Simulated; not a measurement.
Single-point calculation of Eu7BiPt8Si8 (part 1 of 2)

System: Eu7BiPt8Si8 (24 atoms in the cell).
Method: DFT PBEsol, scalar-relativistic, plane waves, PAW, spin-polarised.

The structure derives from a Materials Project entry. It belongs to a series of runs on one base structure; here: search for the state of the open shells. Figures and captions count atoms from 1; the log counts them from 0 in places.

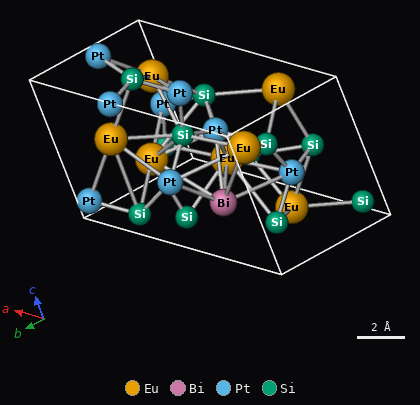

*The structure (ball-and-stick view of the cell of the calculation, seen at an oblique angle). An atom can appear more than once, as a periodic image.*

## The input
```yaml
crystal:
  lattice:
    - [-6.3409906466, 6.3409906466, 0.0]
    - [0.0, 6.3409906466, -6.3409906466]
    - [-6.3409906466, 0.0, -6.3409906466]
  atoms:
    - { symbol: Eu, position: [0.3053159153, 0.0680466397, 0.814341789], spin: 6.0 }
    - { symbol: Eu, position: [0.8120321965, 0.5621148644, 0.3137753364], spin: 6.0 }
    - { symbol: Eu, position: [0.8111541746, 0.3125344658, 0.8079739327], spin: 6.0 }
    - { symbol: Bi, position: [0.3145280396, 0.8083810631, 0.309832273] }
    - { symbol: Eu, position: [0.0718867369, 0.8103863197, 0.8088240461], spin: 6.0 }
    - { symbol: Eu, position: [0.5689553869, 0.3122560993, 0.3107369726], spin: 6.0 }
    - { symbol: Eu, position: [0.8113417938, 0.8096852686, 0.566724886], spin: 6.0 }
    - { symbol: Eu, position: [0.3103339595, 0.3119271627, 0.0632912174], spin: 6.0 }
    - { symbol: Pt, position: [0.4604718405, 0.6188528133, 0.9608442804] }
    - { symbol: Pt, position: [0.9597843508, 0.1180208282, 0.4598605015] }
    - { symbol: Pt, position: [0.9609183144, 0.46275059, 0.9560871538] }
    - { symbol: Pt, position: [0.4578749776, 0.9596287931, 0.4635670883] }
    - { symbol: Pt, position: [0.6242934144, 0.9603052745, 0.9622970912] }
    - { symbol: Pt, position: [0.1190776407, 0.4619442953, 0.4588029788] }
    - { symbol: Pt, position: [0.9617336603, 0.9577459328, 0.122965047] }
    - { symbol: Pt, position: [0.4596824042, 0.4613118418, 0.6228424257] }
    - { symbol: Si, position: [0.1680864774, 0.5040906695, 0.6611916015] }
    - { symbol: Si, position: [0.6690719895, 0.005100545, 0.1660733609] }
    - { symbol: Si, position: [0.6699430885, 0.1639428506, 0.6633595372] }
    - { symbol: Si, position: [0.1632145734, 0.6649090781, 0.1652169785] }
    - { symbol: Si, position: [0.5002517655, 0.6683644891, 0.6636838458] }
    - { symbol: Si, position: [0.0037584734, 0.1651937496, 0.1657037945] }
    - { symbol: Si, position: [0.6626502996, 0.6685414671, 0.0005875094] }
    - { symbol: Si, position: [0.1654474813, 0.1610772372, 0.5076542096] }
basis:
  ecutwfc: 420
kpoints:
  mp_grid: { grid: [1, 1, 1], shift: [0.0, 0.0, 0.0] }
hamiltonian:
  xc: pbesol
scf:
  occupations: { method: gaussian, width: 0.05 }
output:
  forces: true
  stress: true
  eigenvalues: true
  populations: true
magnetization:
  spin_polarized: true
```

Command:
```bash
dft run input.yaml --threads 8 --pin off --max-ram 14336MiB --backend cpu --events-out ev --progress --plain --runs-dir out
```

## The program's output
```
Warning: where an SCF of this run starts from atoms to list the orders of its open shells, Eu (sites 0, 1, 2, 4, 5, 6, 7, from 0) starts with 6.32 μB on its 4f shell, in the place of the 6.00 μB that the deck gives it: an open f shell starts with all that it can hold by Hund's first rule. To start from spheres of the given moment, type scf.initial_density.shell_occupations: []
Eu: projections on atomic orbitals take those of the free atom [Kr 4d10] 4f7 5s2 5p6 5d0 6s2, of charge +0.00 (hamiltonian.pseudopotentials.projection_atoms); the dataset's partial waves leave at most 1.0e-3 of an orbital's norm unspanned inside its sphere
Engine: dft, aarch64-unknown-linux-gnu
Pseudopotentials: kind: paw
Pseudopotential: Eu, paw, valence charge 17, recommended cutoff 420 eV (normal), Eu.paw
Pseudopotential: Bi, paw, valence charge 15, recommended cutoff 420 eV (normal), Bi.paw
Pseudopotential: Pt, paw, valence charge 18, recommended cutoff 420 eV (normal), Pt.paw
Pseudopotential: Si, paw, valence charge 4, recommended cutoff 420 eV (normal), Si.paw
Functional definition: PBEsol
  exchange = pbesol_x
  correlation = pbesol_c
Crystal: 24 atoms, lattice volume = 509.919 Å³
Basis set: ecut = 420 eV, 9841 PW (Γ), exchange–correlation on 120×120×120 points (8 copies of the dense FFT grid, shifted against one another)
Bands: 212, of which v1, the nominal top of the filled ones, is band 155 counted from 1 (154 counted from 0)
Symmetry: 1 space group operations
Space group: P1 (ITA 1), of the structure as read, at distance tolerance 8.0e-5 Å
Magnetic group: BNS 1.1 (UNI 1), of the structure as read, at distance tolerance 8.0e-5 Å
k-points: 1
Non-local potential: Eu, projectors of the file, l = 0: 3, l = 1: 2, l = 2: 2, l = 3: 3
Non-local potential: Bi, projectors of the file, l = 0: 2, l = 1: 2, l = 2: 2, l = 3: 2
Non-local potential: Pt, projectors of the file, l = 0: 3, l = 1: 2, l = 2: 2, l = 3: 1
Non-local potential: Si, projectors of the file, l = 0: 2, l = 1: 2, l = 2: 2
PAW form: soft (Blöchl's): semilocal exchange-correlation on the pseudo side does not see the compensation charge
PAW frozen core: Eu, regenerated for the run's functional, and the local potential with it (the file was generated under x = pbe(κ = 0.804, μ = 0.2195149727645171), c = pbe(β = 0.06672455060314922))
PAW frozen core: Bi, regenerated for the run's functional, and the local potential with it (the file was generated under x = pbe(κ = 0.804, μ = 0.2195149727645171), c = pbe(β = 0.06672455060314922))
PAW frozen core: Pt, regenerated for the run's functional, and the local potential with it (the file was generated under x = pbe(κ = 0.804, μ = 0.2195149727645171), c = pbe(β = 0.06672455060314922))
PAW frozen core: Si, regenerated for the run's functional, and the local potential with it (the file was generated under x = pbe(κ = 0.804, μ = 0.2195149727645171), c = pbe(β = 0.06672455060314922))
PAW one-centre angular grid: Eu, 590 points (default); XC on 64 Gauss nodes
PAW one-centre angular grid: Bi, 590 points (default); XC on 64 Gauss nodes
PAW one-centre angular grid: Pt, 590 points (default); XC on 64 Gauss nodes
PAW one-centre angular grid: Si, 110 points (default); XC on 64 Gauss nodes
Initial density: superposition of atomic densities (chi_scale 0.1, normalization cell)
Starting moments: Σ|m| = 42 μB on 7 of 24 sites
Initial wavefunctions: pseudopotential atomic-orbital guess
Functional: x = pbesol(κ = 0.804, μ = 0.12345679012345678), c = pbesol(β = 0.046)
SCF iter   1: F=—  HF=-176957.788244 eV  |F-HF|=—  |Δ(HF+E_count)|=         —  Δρ=4.72e-2 (↑4.72e-2 ↓4.08e-2)  dr2=4.25e1  dr2_m=2.09e0  M=46.767 μB ∫|m|=47.462 μB  β_m=0.30  ethr=3.10e-3  ⟨swp⟩=6.0  Hψ=1596  notcnv=0
Mixer restart at iter 1: flushing history
preconditioner: auto → Kerker (q_TF=auto, 2.511 Å⁻¹)  [metal: Δε(μ)=0.032 eV  Ē_g=10.039 eV  σ=0.050 eV  W_gap=0.33  n_scr=136 (ndim 8)  ℏωp=25.0 eV  f_vac=0.000  D(μ)=54.59/eV (n_scr^D=724)]
spin=Collinear: Kerker preconditioning applied to the charge; magnetization (m = ρ↑ − ρ↓) channel mixes plain (no charge-response kernel on spin).
SCF iter   2: F=—  HF=-176953.361503 eV  |F-HF|=—  |Δ(HF+E_count)|=    4.43e0  Δρ=2.49e-2 (↑2.49e-2 ↓2.17e-2)  dr2=9.70e0  dr2_m=8.50e-1  M=46.809 μB ∫|m|=47.534 μB  β_m=0.42  ethr=3.10e-3  ⟨swp⟩=2.5  Hψ=743  notcnv=0  defer=55
SCF iter   3: F=—  HF=-176953.283277 eV  |F-HF|=—  |Δ(HF+E_count)|=   7.82e-2  Δρ=1.26e-2 (↑1.26e-2 ↓8.38e-3)  dr2=1.81e0  dr2_m=2.61e-1  M=47.866 μB ∫|m|=48.383 μB  β_m=0.71  ethr=3.10e-3  ⟨swp⟩=2.0  Hψ=668  notcnv=0  defer=55
SCF iter   4: F=—  HF=-176954.576986 eV  |F-HF|=—  |Δ(HF+E_count)|=    1.29e0  Δρ=2.63e-3 (↑2.63e-3 ↓2.55e-3)  dr2=1.47e-1  dr2_m=1.41e-2  M=49.859 μB ∫|m|=50.220 μB  β_m=0.68  ethr=5.83e-4  ⟨swp⟩=6.5  Hψ=845  notcnv=0  defer=55
SCF iter   5: F=—  HF=-176954.603954 eV  |F-HF|=—  |Δ(HF+E_count)|=   2.70e-2  Δρ=5.03e-3 (↑5.03e-3 ↓1.54e-3)  dr2=2.48e-1  dr2_m=2.28e-2  M=50.037 μB ∫|m|=50.494 μB  β_m=0.78  ethr=4.74e-5  ⟨swp⟩=4.0  Hψ=824  notcnv=0  defer=56
SCF iter   6: F=—  HF=-176954.742165 eV  |F-HF|=—  |Δ(HF+E_count)|=   1.38e-1  Δρ=1.20e-3 (↑1.20e-3 ↓8.16e-4)  dr2=4.41e-2  dr2_m=6.16e-4  M=50.125 μB ∫|m|=50.666 μB  β_m=0.84  ethr=4.74e-5  ⟨swp⟩=4.5  Hψ=813  notcnv=0  defer=55
SCF iter   7: F=—  HF=-176954.740729 eV  |F-HF|=—  |Δ(HF+E_count)|=   1.44e-3  Δρ=4.39e-4 (↑4.39e-4 ↓3.83e-4)  dr2=7.10e-3  dr2_m=9.62e-5  M=50.086 μB ∫|m|=50.641 μB  β_m=0.92  ethr=1.42e-5  ⟨swp⟩=3.0  Hψ=701  notcnv=0  defer=55
SCF iter   8: F=—  HF=-176954.739889 eV  |F-HF|=—  |Δ(HF+E_count)|=   8.39e-4  Δρ=2.85e-4 (↑2.85e-4 ↓2.34e-4)  dr2=1.80e-3  dr2_m=4.28e-5  M=50.070 μB ∫|m|=50.621 μB  β_m=0.85  ethr=2.29e-6  ⟨swp⟩=3.0  Hψ=760  notcnv=0  defer=55
SCF iter   9: F=—  HF=-176954.739714 eV  |F-HF|=—  |Δ(HF+E_count)|=   1.75e-4  Δρ=1.32e-4 (↑1.32e-4 ↓5.20e-5)  dr2=1.33e-4  dr2_m=1.80e-5  M=50.067 μB ∫|m|=50.619 μB  β_m=0.83  ethr=5.80e-7  ⟨swp⟩=3.0  Hψ=757  notcnv=0  defer=55
SCF iter  10: F=—  HF=-176954.739770 eV  |F-HF|=—  |Δ(HF+E_count)|=   5.59e-5  Δρ=9.35e-5 (↑9.35e-5 ↓3.01e-5)  dr2=7.49e-5  dr2_m=8.91e-6  M=50.068 μB ∫|m|=50.619 μB  β_m=0.71  ethr=4.28e-8  ⟨swp⟩=2.0  Hψ=745  notcnv=0  defer=55
SCF iter  11: F=—  HF=-176954.741477 eV  |F-HF|=—  |Δ(HF+E_count)|=   1.71e-3  Δρ=3.27e-5 (↑3.27e-5 ↓1.43e-5)  dr2=1.13e-5  dr2_m=1.26e-6  M=50.068 μB ∫|m|=50.620 μB  β_m=0.85  ethr=2.41e-8  ⟨swp⟩=2.0  Hψ=721  notcnv=0  defer=55
SCF iter  12: F=—  HF=-176954.741485 eV  |F-HF|=—  |Δ(HF+E_count)|=   7.98e-6  Δρ=9.88e-6 (↑9.88e-6 ↓6.67e-6)  dr2=1.93e-6  dr2_m=8.01e-8  M=50.069 μB ∫|m|=50.621 μB  β_m=0.88  ethr=3.64e-9  ⟨swp⟩=2.0  Hψ=700  notcnv=0  defer=55
SCF iter  13: F=—  HF=-176954.741485 eV  |F-HF|=—  |Δ(HF+E_count)|=   1.86e-7  Δρ=6.29e-6 (↑6.29e-6 ↓3.68e-6)  dr2=6.12e-7  dr2_m=3.28e-8  M=50.068 μB ∫|m|=50.621 μB  β_m=0.80  ethr=6.22e-10  ⟨swp⟩=2.0  Hψ=720  notcnv=0  defer=55
SCF iter  14: F=—  HF=-176954.741485 eV  |F-HF|=—  |Δ(HF+E_count)|=   9.88e-8  Δρ=3.12e-6 (↑3.12e-6 ↓1.15e-6)  dr2=9.39e-8  dr2_m=1.15e-8  M=50.068 μB ∫|m|=50.621 μB  β_m=0.77  ethr=1.97e-10  ⟨swp⟩=2.0  Hψ=672  notcnv=0  defer=55
SCF iter  15: F=—  HF=-176954.741485 eV  |F-HF|=—  |Δ(HF+E_count)|=   2.83e-8  Δρ=1.51e-6 (↑1.51e-6 ↓7.31e-7)  dr2=2.70e-8  dr2_m=2.36e-9  M=50.068 μB ∫|m|=50.621 μB  β_m=0.73  ethr=3.03e-11  ⟨swp⟩=2.0  Hψ=704  notcnv=0  defer=55
SCF iter  16: F=—  HF=-176954.741485 eV  |F-HF|=—  |Δ(HF+E_count)|=   1.16e-8  Δρ=4.65e-6 (↑4.65e-6 ↓3.49e-7)  dr2=1.45e-7  dr2_m=2.44e-8  M=50.068 μB ∫|m|=50.621 μB  β_m=0.87  ethr=8.69e-12  ⟨swp⟩=2.0  Hψ=663  notcnv=0  defer=55
SCF iter  17: F=—  HF=-176954.741485 eV  |F-HF|=—  |Δ(HF+E_count)|=   2.59e-9  Δρ=5.13e-6 (↑5.13e-6 ↓1.78e-7)  dr2=1.60e-7  dr2_m=3.01e-8  M=50.068 μB ∫|m|=50.621 μB  β_m=0.73  ethr=8.69e-12  ⟨swp⟩=1.5  Hψ=448  notcnv=0  defer=55
SCF iter  18: F=-176954.741485 eV  HF=-176954.741485 eV  |F-HF|=1.15e-8  |Δ(HF+E_count)|=   8.18e-9  Δρ=1.26e-6 (↑1.26e-6 ↓1.04e-7)  dr2=1.15e-8  dr2_m=1.77e-9  M=50.068 μB ∫|m|=50.621 μB  ethr=8.69e-12  ⟨swp⟩=11.5  Hψ=1878  notcnv=0
SCF 1 converged in 18 iterations: F = -176954.741485 eV  dr2 = 1.15e-8
  greatest PAW one-centre occupation: 1.000 electrons in one spin orbital (limit 2), on the Eu atom at site 2 (counted from 0), in its partial waves of l = 0
```

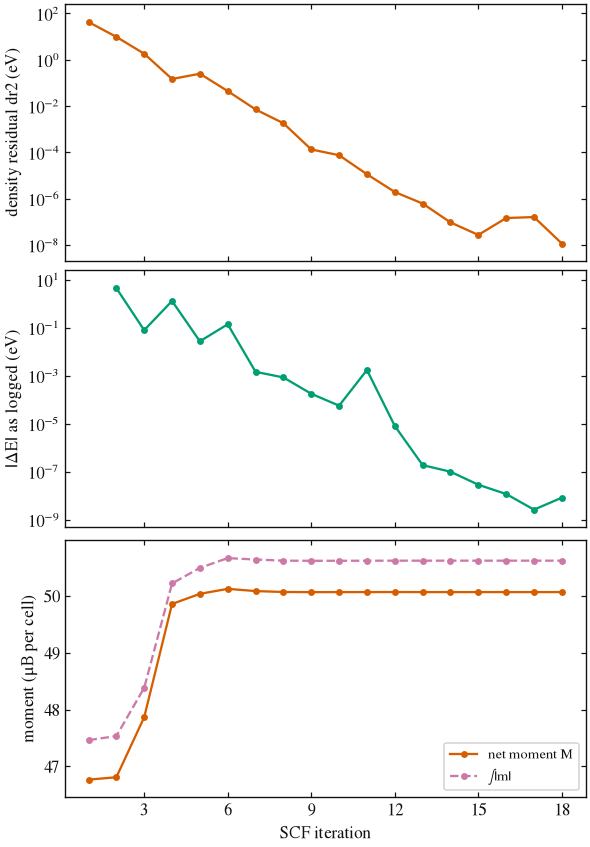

*Convergence of the self-consistent field: density residual dr2, size of the energy change and magnetic moment against the SCF iteration.*

The residual comes down, with one marked jump up, by a factor of about 5, at step 16. The net moment goes from 46.8 to 50.1 μB per cell.

```
SCF converged after 18 iterations
Magnetization: 50.0683 μB (180.0342 up, 129.9658 down)
Absolute magnetization: 50.6412 μB (∫|ρ↑−ρ↓|, with the PAW one-centre terms)
Spin contamination: 0.4928 ħ² per cell (⟨S²⟩ above its minimum at these occupations)
Per-site moments (μB) at R_I (Å): [(6.746200523681406, 1.2958061216479535), (6.761011916459733, 1.3056812692317183), (6.75849843209727, 1.3030024655055457), (-0.05165180580474118, 1.2988263358120493), (6.7361269064315135, 1.2891599718107047), (6.751678327657825, 1.3051851525544231), (6.738181920849982, 1.3056163834832228), (6.7505204826987315, 1.3055668803778493), (0.018215324570478704, 0.942948413591447), (0.026980004798327496, 0.9400461728350179), (0.03702239407923569, 0.9565689997579598), (0.04757767768258021, 0.9396587226529587), (0.019825118722242224, 0.9488418274386292), (0.01555047811623041, 0.9478192694619131), (0.016696107875304754, 0.9450617967567267), (0.023393879730238754, 0.9408951455107106), (0.014250999389991682, 0.9478192694619131), (0.018124579195244166, 0.9453931600722575), (0.00851143937307741, 0.9400461728350179), (-0.0008798180481727186, 0.9450617967567267), (0.020016437948952234, 0.9396587226529587), (0.01483869717269443, 0.9499562995249161), (0.015996757905725682, 0.942948413591447), (0.023067880767636263, 0.9439514631798487)]
Free energy (F): -176954.741485 eV
Harris-Foulkes:  -176954.741485 eV  (|F-HF|=1.15e-8)
Internal energy: -176954.697008 eV  (E = F + TS)
E sigma→0 (E₀):  -176954.719246 eV
Entropy (-TS):   -0.044478 eV (-1.853 meV/atom)
Fermi energy:    13.938606 eV
--- Per-component energies (eV) ---
  E_band       = -2036.316350
  E_kinetic    = 8255.786974
  E_local      = -32548.307105  (includes V_loc(G=0)·N_el)
  E_nonlocal   = 5652.114847
  E_hartree    = 12585.159324
  E_xc         = -3935.908636
  E_vxc        = -4398.172228  (∫ρ·V_xc dr)
  E_paw        = -133013.251401  (= ΣΔE_a)
  E_vpaw       = -4168.056658  (= ΣTr[D̂ρ^β])
  E_aug_tail   = 0.001054  (compensation charges beyond the density's cutoff)
  E_ewald      = -33957.037969
  E_core_change = 6.745905  (= ΣΔE_core)
  E_smearing   = -0.044478  (= −TS)
  E_closure    = 0.000000  (closes the sum)
  Σ components = -176954.741485   (vs F -176954.741485, Δ=0.00e0)
```

Cost: the PBEsol single point behind this (24 atoms in its input) took 8.5 s on 8 threads of Arm Neoverse V1, with a peak memory of 1.1 GiB. The host was shared, so the time is rough. The program was a development build.
